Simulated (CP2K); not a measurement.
# PM3 run of SF4 (sulfur tetrafluoride)

Aim: the energy change on altering one bond length of SF4 (sulfur tetrafluoride) at PM3, from 2 runs. 

Program for the calculation: CP2K 2026.2.

**What was measured.**

From NIST CCCBDB, for the gas: dipole moment 0.63 D.

How close the calculation comes is told below.

## 1. Starting point

SF4: 5 atoms, total charge 0, spin state singlet. As SMILES, `FS(F)(F)F`. The shape is that of a PBE0-D4/def2-TZVP optimisation.

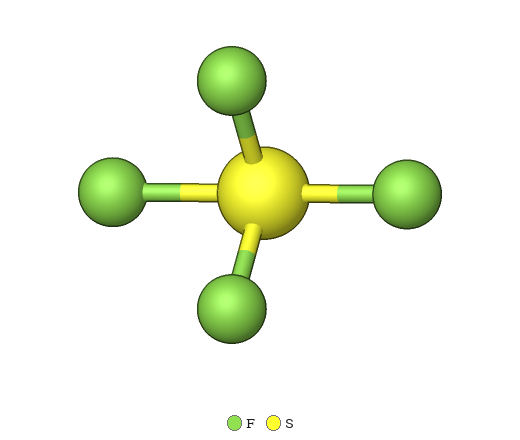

The structure, seen from a chosen angle (fluorine green, sulfur yellow).

## 2. The energy at PM3

gas.inp

```
&global
 project gas
 run_type ENERGY
 print_level MEDIUM
&end global

&force_eval
 method Quickstep
 &dft
  charge 0
  multiplicity 1
  &qs
   method PM3
   eps_default 1.0E-10
   &se
    &coulomb
     cutoff [angstrom] 50
     rc_range [angstrom] 0
    &end coulomb
    &exchange
     cutoff [angstrom] 50
     rc_range [angstrom] 0
    &end exchange
   &end se
  &end qs
  &poisson
   periodic NONE
   poisson_solver ANALYTIC
  &end poisson
  &scf
   scf_guess ATOMIC
   eps_scf 1.0E-07
   max_scf 100
   &diagonalization
    algorithm STANDARD
   &end diagonalization
   &mixing
    method DIRECT_P_MIXING
    alpha 0.4
   &end mixing
  &end scf
  &print
   &moments
    periodic F
    reference COM
    max_moment 1
   &end moments
   &mo ON
    energies T
    occupation_numbers T
    ndigits 6
    &each
     qs_scf 0
    &end each
    add_last NUMERIC
   &end mo
   &hirshfeld OFF
   &end hirshfeld
  &end print
 &end dft
 &subsys
  &cell
   abc [angstrom] 13 11.6 12
   periodic NONE
  &end cell
  &coord
   UNIT bohr
   F     -1.0605143    -0.4308576     2.2162708
   S      0.1209425    -0.6753881    -0.4592034
   F      2.9039421    -0.8730535     0.9286114
   F     -2.7213946    -0.1460758    -1.6217630
   F      0.7570243     2.1251860    -1.0641048
  &end coord
  &topology
   &center_coordinates
   &end center_coordinates
  &end topology
 &end subsys
&end force_eval
```

On the command line:

```
$ OMP_NUM_THREADS=1 cp2k.psmp gas.inp > gas.out
```

The log of the run:

```text
CP2K| version string:                                       CP2K version 2026.2
[...]
 GLOBAL| Method name                                                        CP2K
[...]
 GLOBAL| Run type                                                         ENERGY
[...]
                             - Atoms:                                          5
[...]
                             - Spherical basis functions:                     20
[...]
 Number of electrons:                                                         34
[...]
     1 P_Mix/Diag. 0.40E+00    0.0     0.96526533       -68.7424631446 -6.87E+01
[...]
    18 DIIS/Diag.  0.11E-06    0.0     0.00000010       -71.5758824263 -6.54E-13
  *** SCF run converged in    18 steps ***
  Core-core repulsion energy [eV]:                           2666.09057398107143
  Core Hamiltonian energy [eV]:                             -3403.20411864470771
  Two-electron integral energy [eV]:                        -2421.13053381803547
  Electronic energy [eV]:                                   -4613.76938555372544
  Total energy [eV]:                                        -1947.67881157265424
  Atomic reference energy [eV]:                              1939.67838325008779
  Heat of formation [kcal/mol]:                              -184.49427462567428
[...]
 SE_DIPOLE| Moment [Debye]         -0.15571710       0.86844516       0.59014022
 SE_DIPOLE| Derivative [a.u.]       0.00000000       0.00000000       0.00000000
 ENERGY| Total FORCE_EVAL ( QS ) energy [hartree]            -71.575882426258218
[...]
```

Wall time 0.24 s (1 thread of Arm Neoverse V1, shared host).

## 3. The distorted shape

gas.inp

```
&GLOBAL
  PROJECT_NAME gas
  RUN_TYPE ENERGY
  PRINT_LEVEL MEDIUM
&END GLOBAL

&FORCE_EVAL
  METHOD QS
  &DFT
    &QS
      METHOD PM3
      EPS_DEFAULT 1.0E-10
      &SE
        &COULOMB
          CUTOFF [angstrom] 50
          RC_RANGE [angstrom] 0
        &END COULOMB
        &EXCHANGE
          CUTOFF [angstrom] 50
          RC_RANGE [angstrom] 0
        &END EXCHANGE
      &END SE
    &END QS
    ! isolated system
    &POISSON
      PERIODIC NONE
      POISSON_SOLVER ANALYTIC
    &END POISSON
    ! self-consistent field
    &SCF
      SCF_GUESS ATOMIC
      EPS_SCF 1.0E-07
      MAX_SCF 100
      &DIAGONALIZATION
        ALGORITHM STANDARD
      &END DIAGONALIZATION
      &MIXING
        METHOD DIRECT_P_MIXING
        ALPHA 0.4
      &END MIXING
    &END SCF
    ! extra output
    &PRINT
      &MOMENTS
        PERIODIC F
        REFERENCE COM
        MAX_MOMENT 1
      &END MOMENTS
      &MO ON
        ENERGIES T
        OCCUPATION_NUMBERS T
        NDIGITS 6
        &EACH
          QS_SCF 0
        &END EACH
        ADD_LAST NUMERIC
      &END MO
      &HIRSHFELD OFF
      &END HIRSHFELD
    &END PRINT
  &END DFT
  ! structure
  &SUBSYS
    ! vacuum box
    &CELL
      ABC 13 11.8 12
      PERIODIC NONE
    &END CELL
    &COORD
      UNIT bohr
      F     -1.1559455    -0.8510287     2.3070249
      S      0.0255113    -1.0955593    -0.3684494
      F      2.8085110    -1.2932246     1.0193655
      F     -2.8168258    -0.5662470    -1.5310089
      F      0.7570243     2.1251860    -1.0641048
    &END COORD
    &TOPOLOGY
      &CENTER_COORDINATES
      &END CENTER_COORDINATES
    &END TOPOLOGY
  &END SUBSYS
&END FORCE_EVAL
```

On the command line:

```
$ OMP_NUM_THREADS=1 cp2k.psmp -i gas.inp > gas.out 2>&1
```

The log of the run:

```text
CP2K| version string:                                       CP2K version 2026.2
[...]
 GLOBAL| Method name                                                        CP2K
[...]
 GLOBAL| Run type                                                         ENERGY
[...]
                             - Atoms:                                          5
[...]
                             - Spherical basis functions:                     20
[...]
 Number of electrons:                                                         34
[...]
     1 P_Mix/Diag. 0.40E+00    0.0     1.03797289       -68.8410356690 -6.88E+01
[...]
    23 DIIS/Diag.  0.49E-07    0.0     0.00000003       -71.5541540682 -5.68E-14
  *** SCF run converged in    23 steps ***
  Core-core repulsion energy [eV]:                           2600.37798250743208
  Core Hamiltonian energy [eV]:                             -3397.92308152593614
  Two-electron integral energy [eV]:                        -2299.08490772324603
  Electronic energy [eV]:                                   -4547.46553538755870
  Total energy [eV]:                                        -1947.08755288012708
  Atomic reference energy [eV]:                              1939.67838325008779
  Heat of formation [kcal/mol]:                              -170.85952418534455
[...]
 SE_DIPOLE| Moment [Debye]          0.04091296       1.45348067       0.32319361
 SE_DIPOLE| Derivative [a.u.]       0.00000000       0.00000000       0.00000000
 ENERGY| Total FORCE_EVAL ( QS ) energy [hartree]            -71.554154068169410
[...]
```

Run time: 0.24 s. Hardware: 1 thread of Arm Neoverse V1, shared host.

## 4. What came out

At PM3:

| quantity | value |
| --- | --- |
| first shape: total energy | -71.57588 Eh |
| first shape: dipole moment | 1.06 D |
| first shape: HOMO energy | -10.58 eV |
| first shape: heat of formation | -184.5 kcal/mol |
| distorted shape: total energy | -71.55415 Eh |
| distorted shape: dipole moment | 1.49 D |
| distorted shape: HOMO energy | -10.82 eV |
| distorted shape: heat of formation | -170.9 kcal/mol |
| energy change with the S2–F5 bond stretched from 1.553 to 1.786 Å | 0.591 eV |

With the S2–F5 bond stretched from 1.553 to 1.786 Å the energy rises by 0.59 eV (13.6 kcal/mol). The first shape isn't relaxed at this level, so the change isn't measured from a minimum. The measured dipole moment is 0.63 D (NIST CCCBDB); the computed value is 0.43 D (68 %) too high.
